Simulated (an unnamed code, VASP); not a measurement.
# Cu4HCI4 in two plane-wave programs, part 2 of 2

Wanted: the spread between two codes on one cell, functional and k mesh.

VASP 6.6.1 and the unnamed code.

So far: The starting structure; VASP: single point, PBE with D3(BJ).

The database entry behind the starting cell differs from later determinations by our own check (about 0.15 % long (mineral sample)), so it need not match the best structure at ambient conditions.

## Step 3: unnamed code: single point, PBE with D3(BJ)

Level of this step: the unnamed code beside VASP: Kohn-Sham DFT, plane waves, PBE with D3(BJ) (unnamed code).

The unnamed code runs on its default PAW (the set named soft_2) files.

The same cell, functional, mesh and smearing now go to the unnamed code, which takes its cutoff from its data sets.

input.yaml reads:

```yaml
crystal:
  lattice:
    - [8.5743768287, 0.0, 0.0]
    - [-4.2871884143, 7.4256281552, 0.0]
    - [0.0, 0.0, 25.6976933526]
  atoms:
    - { symbol: Cu, position: [0.5, 0.0, 0.30742059] }
    - { symbol: Cu, position: [0.5, 0.5, 0.30742059] }
    - { symbol: Cu, position: [0.0, 0.0, 0.30742059] }
    - { symbol: Cu, position: [0.0, 0.5, 0.30742059] }
    - { symbol: Cu, position: [0.6726371913, 0.8363349307, 0.4471912135] }
    - { symbol: Cu, position: [0.6666314946, 0.3333707684, 0.4475629459] }
    - { symbol: Cu, position: [0.1636782537, 0.8363162804, 0.4471867156] }
    - { symbol: Cu, position: [0.1636355459, 0.3273336433, 0.4471843569] }
    - { symbol: I, position: [0.16666667, 0.83333333, 0.34147495] }
    - { symbol: I, position: [0.16666667, 0.33333333, 0.34147495] }
    - { symbol: I, position: [0.66666667, 0.83333333, 0.34147495] }
    - { symbol: I, position: [0.66666667, 0.33333333, 0.34147495] }
    - { symbol: I, position: [0.333312587, 0.6666333691, 0.4675248569] }
    - { symbol: I, position: [0.3334038495, 0.1666919485, 0.4760462121] }
    - { symbol: I, position: [0.8333250807, 0.6665953033, 0.4760396827] }
    - { symbol: I, position: [0.8333649826, 0.1667080142, 0.4760877513] }
    - { symbol: C, position: [0.3333315795, 0.6666715902, 0.6644898868] }
    - { symbol: C, position: [0.3333325064, 0.6666905917, 0.6174924999] }
    - { symbol: H, position: [0.3333390691, 0.6666595843, 0.7061765723] }
    - { symbol: H, position: [0.3333320421, 0.6666724032, 0.5757135443] }
hamiltonian:
  xc: pbe
  pseudopotentials: { kind: paw }
  dispersion: d3bj
kpoints:
  mp_grid: { grid: [2, 2, 1] }
scf:
  occupations: { method: gaussian, width: 0.05 }
  n_extra_bands: 9
efield:
  axis: 3
  dipole_correction: true
  ramp_width: 0.04
output:
  forces: true
  eigenvalues: true
```

The run is started by

```bash
> dft run input.yaml --threads 4 --pin off --max-ram 18432MiB --backend cpu --events-out ev --progress --plain --runs-dir out
```

Numbers of over 12 decimals in the logs are rounded to 6 here.

What it wrote:

```text
scf.n_extra_bands = 9 over 149 filled bands (N_el = 298.0): the run solves 158 bands
Engine: dft, aarch64-unknown-linux-gnu
Pseudopotentials: kind: paw
Pseudopotential: Cu, paw, valence charge 19, recommended cutoff 420 eV (normal), Cu.paw
Pseudopotential: I, paw, valence charge 17, recommended cutoff 420 eV (normal), I.paw
Pseudopotential: C, paw, valence charge 4, recommended cutoff 420 eV (normal), C.paw
Pseudopotential: H, paw, valence charge 1, recommended cutoff 420 eV (normal), H.paw
Functional definition: PBE
  parameter kappa = 0.804
  parameter beta = 0.066725
  exchange = pbe_x(kappa = kappa, mu = beta*pi^2/3)
  correlation = pbe_c(beta = beta)
Crystal: 20 atoms, lattice volume = 1636.176 Å³
Basis set: ecut = 420 eV, 31999 PW (Γ), exchange–correlation on 120×120×360 points (8 copies of the dense FFT grid, shifted against one another)
Bands: 158, of which v1, the nominal top of the filled ones, is band 149 counted from 1 (148 counted from 0)
Symmetry: 1 space group operations
Space group: P1 (ITA 1), of the structure as read, at distance tolerance 1.2e-4 Å
k-points: 4
Non-local potential: Cu, projectors of the file, l = 0: 3, l = 1: 2, l = 2: 3, l = 3: 1
Non-local potential: I, projectors of the file, l = 0: 2, l = 1: 2, l = 2: 2, l = 3: 2
Non-local potential: C, projectors of the file, l = 0: 2, l = 1: 2, l = 2: 1
Non-local potential: H, projectors of the file, l = 0: 2, l = 1: 1
PAW form: soft (Blöchl's): semilocal exchange-correlation on the pseudo side does not see the compensation charge
PAW one-centre angular grid: Cu, 590 points (default); XC on 64 Gauss nodes
PAW one-centre angular grid: I, 590 points (default); XC on 64 Gauss nodes
PAW one-centre angular grid: C, 110 points (default); XC on 64 Gauss nodes
PAW one-centre angular grid: H, 110 points (default); XC on 64 Gauss nodes
Initial density: superposition of atomic densities (neutral atoms: chi_scale 0, normalization atom), corrected by the library's trained network
Initial wavefunctions: pseudopotential atomic-orbital guess
Functional: x = pbe(κ = 0.804, μ = 0.219515), c = pbe(β = 0.066725)
SCF iter   1: F=—  HF=-113639.834979 eV  |F-HF|=—  |Δ(HF+E_count)|=         —  Δρ=1.31e-3  dr2=1.03e-1  ethr=1.77e-3  p=-0.420 e·Å  D=-4.64e-2 V/Å  ΔV_dip=1.19 eV  dr2_dipole=7.44e-3  V_vac-E_F(+/−)=4.28/3.08 eV  ⟨swp⟩=9.0  Hψ=3029  notcnv=0  defer=2
efield: sawtooth ramp at fractional position 0.9868 (placed from the atoms, in the widest stretch of the axis that holds none; the zero of the levels goes with the place), width 0.0400; the density the first Hamiltonian is built on has a dipole p = -0.420 e·Å; the dipole correction subtracts the counter field D = -4.64e-2 V/Å, which shifts the + side's vacuum level by +1.19 eV against the − side's; the planar-averaged density in the ramp window peaks in size at 9.8e-6 e/Å³
preconditioner: auto → Resta (q_TF=auto, 2.054 Å⁻¹)  ε∞=4.1  [insulator: Δε(μ)=0.798 eV  Ē_g=6.442 eV  σ=0.050 eV  W_gap=1.00  n_scr=226 (ndim 8)  ℏωp=11.4 eV  f_vac=0.681  D(μ)=0.00/eV (n_scr^D=0)  ε∞_Penn≈4.1  vacuum switching on, ρ_ref=3.0e-3 e/Å³]
SCF iter   2: F=—  HF=-113639.825421 eV  |F-HF|=—  |Δ(HF+E_count)|=   9.56e-3  Δρ=9.12e-4  dr2=2.94e-2  ethr=3.47e-5  p=-0.513 e·Å  D=-5.68e-2 V/Å  ΔV_dip=1.46 eV  dr2_dipole=2.03e-4  V_vac-E_F(+/−)=4.48/3.02 eV  ⟨swp⟩=2.5  Hψ=1095  notcnv=0  defer=18
SCF iter   3: F=—  HF=-113639.826277 eV  |F-HF|=—  |Δ(HF+E_count)|=   8.56e-4  Δρ=1.75e-3  dr2=3.58e-2  ethr=9.87e-6  p=-0.554 e·Å  D=-6.13e-2 V/Å  ΔV_dip=1.57 eV  dr2_dipole=1.66e-3  V_vac-E_F(+/−)=4.62/3.05 eV  ⟨swp⟩=2.0  Hψ=1208  notcnv=0  defer=18
SCF iter   4: F=—  HF=-113639.818840 eV  |F-HF|=—  |Δ(HF+E_count)|=   7.44e-3  Δρ=4.46e-4  dr2=3.49e-3  ethr=9.87e-6  p=-0.581 e·Å  D=-6.42e-2 V/Å  ΔV_dip=1.65 eV  dr2_dipole=2.41e-5  V_vac-E_F(+/−)=4.64/2.99 eV  ⟨swp⟩=2.2  Hψ=1368  notcnv=0  defer=20
SCF iter   5: F=—  HF=-113639.820282 eV  |F-HF|=—  |Δ(HF+E_count)|=   1.44e-3  Δρ=1.45e-4  dr2=5.69e-4  ethr=1.17e-6  p=-0.600 e·Å  D=-6.64e-2 V/Å  ΔV_dip=1.71 eV  dr2_dipole=3.37e-6  V_vac-E_F(+/−)=4.70/2.99 eV  ⟨swp⟩=2.0  Hψ=904  notcnv=0  defer=20
SCF iter   6: F=—  HF=-113639.820961 eV  |F-HF|=—  |Δ(HF+E_count)|=   6.79e-4  Δρ=1.25e-4  dr2=1.99e-4  ethr=1.91e-7  p=-0.602 e·Å  D=-6.66e-2 V/Å  ΔV_dip=1.71 eV  dr2_dipole=6.24e-9  V_vac-E_F(+/−)=4.70/2.99 eV  ⟨swp⟩=2.0  Hψ=896  notcnv=0  defer=20
SCF iter   7: F=—  HF=-113639.821022 eV  |F-HF|=—  |Δ(HF+E_count)|=   6.13e-5  Δρ=5.41e-5  dr2=3.78e-5  ethr=6.68e-8  p=-0.602 e·Å  D=-6.66e-2 V/Å  ΔV_dip=1.71 eV  dr2_dipole=3.93e-7  V_vac-E_F(+/−)=4.71/2.99 eV  ⟨swp⟩=2.0  Hψ=1201  notcnv=0  defer=20
SCF iter   8: F=—  HF=-113639.820571 eV  |F-HF|=—  |Δ(HF+E_count)|=   4.51e-4  Δρ=2.02e-5  dr2=6.44e-6  ethr=1.27e-8  p=-0.603 e·Å  D=-6.66e-2 V/Å  ΔV_dip=1.71 eV  dr2_dipole=3.22e-8  V_vac-E_F(+/−)=4.71/2.99 eV  ⟨swp⟩=2.0  Hψ=1174  notcnv=0  defer=20
SCF iter   9: F=—  HF=-113639.820576 eV  |F-HF|=—  |Δ(HF+E_count)|=   5.58e-6  Δρ=8.60e-6  dr2=1.26e-6  ethr=2.16e-9  p=-0.602 e·Å  D=-6.66e-2 V/Å  ΔV_dip=1.71 eV  dr2_dipole=2.91e-8  V_vac-E_F(+/−)=4.71/3.00 eV  ⟨swp⟩=2.0  Hψ=896  notcnv=0  defer=20
SCF iter  10: F=—  HF=-113639.820577 eV  |F-HF|=—  |Δ(HF+E_count)|=   1.03e-6  Δρ=2.89e-6  dr2=1.66e-7  ethr=4.22e-10  p=-0.602 e·Å  D=-6.66e-2 V/Å  ΔV_dip=1.71 eV  dr2_dipole=2.83e-9  V_vac-E_F(+/−)=4.71/3.00 eV  ⟨swp⟩=2.0  Hψ=900  notcnv=0  defer=20
SCF iter  11: F=—  HF=-113639.820577 eV  |F-HF|=—  |Δ(HF+E_count)|=   2.51e-7  Δρ=5.83e-6  dr2=3.66e-7  ethr=3.36e-11  p=-0.603 e·Å  D=-6.66e-2 V/Å  ΔV_dip=1.71 eV  dr2_dipole=9.22e-11  V_vac-E_F(+/−)=4.71/3.00 eV  ⟨swp⟩=14.2  Hψ=3238  notcnv=0  recentre
SCF iter  12: F=-113639.820577 eV  HF=-113639.820577 eV  |F-HF|=7.78e-8  |Δ(HF+E_count)|=   7.36e-8  Δρ=1.06e-6  dr2=2.16e-8  ethr=3.36e-11  p=-0.603 e·Å  D=-6.66e-2 V/Å  ΔV_dip=1.71 eV  dr2_dipole=3.34e-10  V_vac-E_F(+/−)=4.71/3.00 eV  ⟨swp⟩=3.5  Hψ=2638  notcnv=0
SCF 1 converged in 12 iterations: F = -113639.820577 eV  dr2 = 2.16e-8
  greatest PAW one-centre occupation: 1.000 electrons in one spin orbital (limit 2), on the Cu atom at site 1 (counted from 0), in its partial waves of l = 0
SCF converged after 12 iterations
Free energy (F): -113639.820577 eV
Harris-Foulkes:  -113639.820577 eV  (|F-HF|=7.78e-8)
Internal energy: -113639.820577 eV  (E = F + TS)
E sigma→0 (E₀):  -113639.820577 eV
Fermi energy:    -0.526223 eV
Dipole field:    D = -0.066646 V/Å  (p = -0.602618 e·Å, saw-weighted, corrected)
Work function:   Φ+ = 4.7079 eV   Φ− = 2.9953 eV
Levels:          The Fermi level and band energies are counted from a zero that moves with the ramp; work functions are not
--- Per-component energies (eV) ---
  E_band       = -9666.167451
  E_kinetic    = 4114.077456
  E_local      = -344638.954018  (includes V_loc(G=0)·N_el)
  E_nonlocal   = 2571.576013
  E_hartree    = 168780.913545
  E_xc         = -1828.479100
  E_vxc        = -2059.618872  (∫ρ·V_xc dr)
  E_paw        = -52140.833960  (= ΣΔE_a)
  E_vpaw       = -7160.663072  (= ΣTr[D̂ρ^β])
  E_aug_tail   = -0.000410  (compensation charges beyond the density's cutoff)
  E_efield     = 0.020081  (sawtooth field / dipole correction)
  E_vefield    = -54.441940  (∫n·V_field dr)
  E_ewald      = 109505.799957
  E_disp       = -3.940142  (pairwise vdW)
  E_smearing   = -0.000000  (= −TS)
  E_closure    = 0.000000  (closes the sum)
  Σ components = -113639.820577   (vs F -113639.820577, Δ=0.00e0)
--- Forces (eV/Å), atoms counted from 1 ---
  atom   1  Cu    -0.00004013    -0.00269988     0.80737483
  atom   2  Cu    -0.00235699     0.00135665     0.80746939
  atom   3  Cu     0.00000301    -0.00000528     0.79403572
  atom   4  Cu     0.00229670     0.00138133     0.80739225
  atom   5  Cu     0.00729266     0.00439399     0.00600035
  atom   6  Cu     0.00337018    -0.00215740     0.01368503
  atom   7  Cu    -0.00624288     0.00423828     0.00532934
  atom   8  Cu     0.00148892    -0.00806348     0.00541699
  atom   9  I     -0.04807089     0.02782717    -0.84388884
  atom  10  I     -0.00005860    -0.05576626    -0.84367499
  atom  11  I      0.04816452     0.02801849    -0.84321337
  atom  12  I      0.00031456    -0.00021520    -0.74934265
  atom  13  I      0.00077645     0.00118752     0.00987225
  atom  14  I      0.03100182     0.01814411    -0.02418502
  atom  15  I     -0.00153151    -0.03554995    -0.02371430
  atom  16  I     -0.03639908     0.01789084    -0.02604661
  atom  17  C      0.00007110     0.00013517    -0.04393808
  atom  18  C      0.00027821    -0.00053328     0.11937315
  atom  19  H     -0.00013858     0.00008324    -0.03688030
  atom  20  H     -0.00021986     0.00033347     0.05902627
  max |Σ_I F_I| component: 9.14e-5 eV/Å
--- Band table (eV) ---
  k-point 0: bands = [... 145 lower, -1.8385, -1.8385, -0.9040, -0.9036, -0.1509, 0.4790, 0.4792, 0.5149, ... 5 higher]
  k-point 1: bands = [... 145 lower, -1.8549, -1.8363, -1.4679, -1.4483, 0.3679, 0.3939, 0.6950, 0.7146, ... 5 higher]
  k-point 2: bands = [... 145 lower, -1.8550, -1.8364, -1.4682, -1.4481, 0.3679, 0.3938, 0.6950, 0.7146, ... 5 higher]
  k-point 3: bands = [... 145 lower, -1.8551, -1.8361, -1.4679, -1.4480, 0.3680, 0.3938, 0.6951, 0.7145, ... 5 higher]
```

It took 46 s on 4 threads of Arm Neoverse V1, shared host; peak memory 4.8 GiB; 2.8 min of CPU time.

## Step 4: Differences

Known differences besides the PAW data sets themselves: the data sets hold 298 valence electrons in the unnamed code (default PAW (the set named soft_2) files) and 154 in VASP; the cutoff is 420 eV in the unnamed code and 400 eV in VASP (PREC = Normal, projectors in real space); VASP leaves aspherical gradient terms in its spheres out (LASPH is not set), the unnamed code keeps them. Total energies have different zeros and are not compared.

Compared:

```tsv
quantity	unnamed code	VASP	difference
gap on the k mesh (eV)	0.753	0.747	+0.006
```

Forces on 10 of the 20 atoms, picked by the larger force of the two programs (eV/Å; atoms numbered as in POSCAR):

```tsv
atom	unnamed code x, y, z	VASP x, y, z
Cu1	0.000, -0.003, 0.807	0.000, -0.003, 0.803
Cu2	-0.002, 0.001, 0.807	-0.002, 0.001, 0.803
Cu3	0.000, 0.000, 0.794	0.000, 0.000, 0.789
Cu4	0.002, 0.001, 0.807	0.002, 0.001, 0.803
I9	-0.048, 0.028, -0.844	-0.048, 0.028, -0.858
I10	0.000, -0.056, -0.844	0.000, -0.056, -0.858
I11	0.048, 0.028, -0.843	0.048, 0.028, -0.858
I12	0.000, 0.000, -0.749	0.000, 0.000, -0.764
C17	0.000, 0.000, -0.044	0.000, 0.000, 0.062
C18	0.000, -0.001, 0.119	0.000, -0.001, 0.005
```

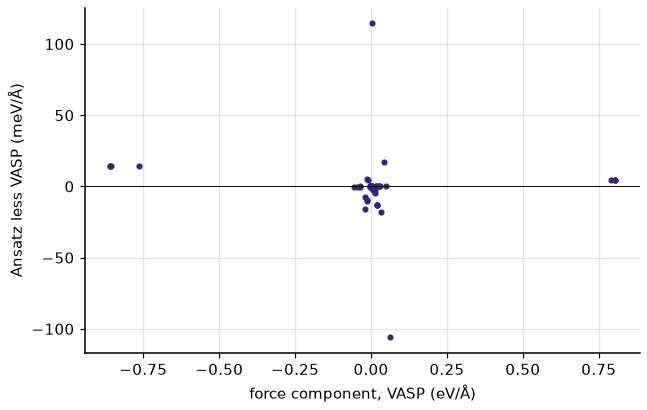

Difference of the force components against their size.

The forces differ by 21 meV/Å r.m.s., which is 7.1 % of the r.m.s. force of 0.30 eV/Å (both taken over all components).

## Step 5: Further runs

The difference is large enough to ask for its cause, so further runs change the set-up of one program at a time, as the table lists.

```tsv
run	r.m.s. force difference (% of the r.m.s. force)
as above	7.1
The unnamed code's larger PAW set (cutoff 1050 eV)	7.1
norm-conserving potentials (cutoff 1252 eV)	7.0
```

Wall times of the further runs, in the table's order: the unnamed code 3.4 min and the unnamed code 3.1 min, on 4 threads of Arm Neoverse V1, shared host.

## Step 6: What came out

| Item | Value |
| --- | --- |
| r.m.s. force difference (single point, PBE with D3(BJ)) | 7.1 % of the r.m.s. force |

The r.m.s. force difference is 7.1 % of the r.m.s. force (single point, PBE with D3(BJ)), beyond the 3 % picked in this series as the mark of a large difference. For single point, PBE with D3(BJ): no further run halves the r.m.s. force difference; only the unnamed code's side was varied, and the unnamed code's runs with other potentials lie closer to each other than to VASP, which for this quantity points to VASP's side; this was not tested here. How closely two codes agree says nothing of how well the functional describes the real material.

[Lines on the potential files, build, host, timing and source positions are cut from VASP's logs without a mark.]

[Logs are printed without paths, hosts, clocks, repeated set-up lines and the standing remarks that a program may print on its own settings, such as how far it seeks lower states.]

[Hosts, paths, dates, database ids (printed as entryN), source tags and the programs' standing remarks are cut or masked in the printed files.]
